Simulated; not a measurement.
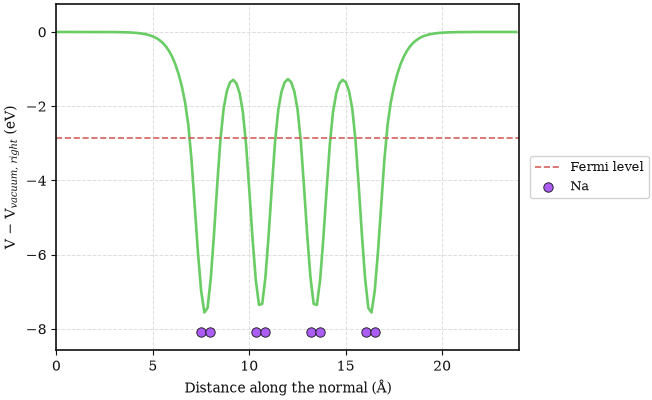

Plane-averaged electrostatic potential energy of an electron across the slab; circles at the bottom mark the heights of the atoms.

The material is a (101) slab cut from Na (P6_3/mmc), 8 atoms in the cell.

Computed with an electronic-structure code: DFT PBEsol, scalar-relativistic, plane waves, PAW, no spin polarisation, 10×5×1 k mesh.

Q: Read off the work function of each face.

A: The work function is 2.85 eV, the same on both faces. The two vacuum levels agree, so the slab has no net dipole along its normal.

Q: How thick are slab and vacuum?

A: The outermost atoms are 9.0 Å apart, which leaves 15.0 Å of vacuum in a cell 24.0 Å high.

The PBEsol single point behind this (8 atoms in its input) took 21 s of wall time on one thread of Intel Xeon Platinum 8375C (Ice Lake), with a peak memory of 0.65 GiB. The host was shared, and the program was a development build.
